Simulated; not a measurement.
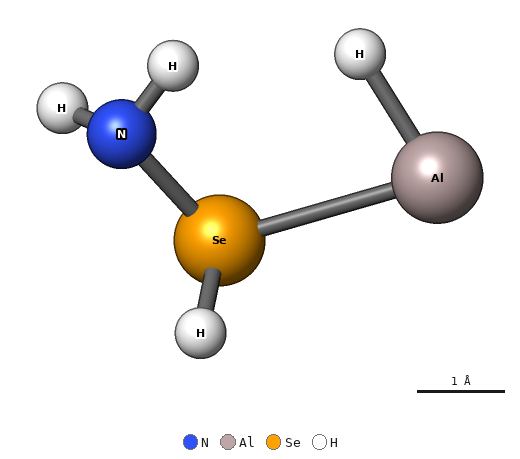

*The input geometry (ball-and-stick view, seen on its broad side). Sticks mark near contacts.*

**Run report: AlNH₄Se, single-point calculation**

AlNH₄Se, computed with RKS wB97M-V/def2-TZVPP.

The geometry comes from this level: PBE0-D4/def2-TZVP.

### Input
```yaml
crystal:
  periodic: [false, false, false]
  atoms:
    - {symbol: N, position_ang: [-0.782831, 0.773966, -0.560882]}
    - {symbol: Al, position_ang: [1.953757, -1.125765, 1.003623]}
    - {symbol: Se, position_ang: [-0.720273, -0.796760, 0.413999]}
    - {symbol: H, position_ang: [-1.411499, 0.640912, -1.344893]}
    - {symbol: H, position_ang: [0.163450, 0.910033, -0.911021]}
    - {symbol: H, position_ang: [-1.103475, -0.189260, 1.700919]}
    - {symbol: H, position_ang: [1.965124, -0.170621, -0.385464]}
basis:
  gaussian: {orbitals: def2-TZVPP}
hamiltonian: {xc: {name: wB97M-V}}
```

Run on 2 threads of Arm Neoverse V1, 23 GiB of memory available, shared host.

Command:
```bash
dft run in.yaml --threads 2 --pin off --events-out ev --progress --plain --max-ram 4352MiB
```

### What the program printed
```
Functional definition: wB97M-V
  name "wB97M-V"
  cite "Mardirossian & Head-Gordon, J. Chem. Phys. 144, 214110 (2016) doi:10.1063/1.4952647"
  cite "Becke, J. Chem. Phys. 107, 8554 (1997) doi:10.1063/1.475007"
  cite "Vydrov & Van Voorhis, J. Chem. Phys. 133, 244103 (2010) doi:10.1063/1.3521275"
  # Of w^i u^j: cxij and so on, Table III.
  parameter omega = 0.3/bohr
  parameter cx = 0.15
  parameter cx01 = 1.007
  parameter cx10 = 0.259
  parameter css00 = 0.443
  parameter css04 = -1.437
  parameter css10 = -4.535
  parameter css20 = -3.390
  parameter css43 = 4.278
  parameter cos00 = 1.000
  parameter cos10 = 1.358
  parameter cos20 = 2.924
  parameter cos21 = -8.812
  parameter cos60 = -1.390
  parameter cos61 = 9.142
  parameter b = 6.0
  parameter c = 0.01
  gx(w, u) = 1 - cx + cx01*u + cx10*w
  gss(w, u) = css00 + css04*u^4 + css10*w + css20*w^2 + css43*w^4*u^3
  gos(w, u) = cos00 + cos10*w + (cos20 + cos21*u)*w^2 + (cos60 + cos61*u)*w^6
  exchange = spin_sum(e_x_unif_sr(omega)*gx(b97_w, b97_u_x)) + cx*exact_x_sr(omega) + exact_x_lr(omega)
  correlation = spin_sum(e_c_pw_mod_same_spin*gss(b97_w, b97_u_same))
      + integral(e_c_pw_mod_opposite_spin*gos(b97_w_opposite, b97_u_opposite)) + vv10(b, c)
1058 factors; their error is unknown
236 factors; integrals over basis functions are off by at most 1.4e-5 eV
mean field evaluation 1: about -73492.0530 eV, gradient 4.3e1 eV
mean field evaluation 2: about -73491.4975 eV, gradient 4.6e1 eV
mean field evaluation 4: about -73495.7867 eV, gradient 8.3e-1 eV
mean field evaluation 8: about -73495.7946 eV, gradient 4.1e-2 eV
mean field evaluation 16: about -73496.0322 eV, gradient 1.6e-4 eV
mean field -73496.03222358 eV, -2700.9293668166 hartree, gradient 8.3e-5 eV, S^2 0.000000; 0 other end points of the search recorded, 0 dependent functions left out
reference -73496.03226734 eV, -2700.9293684247 hartree; 29, 29 occupied and 148, 148 virtual orbitals, 1058 factors
Total energy: -73496.03226734 eV, -2700.9293684247 hartree
```

### Key numbers

- outcome: converged
- total energy: −73496.0323 eV
- SCF solution under orbital rotations: stable
- wall time: 11 s (CPU time 20 s)
- peak memory: 0.5 GiB
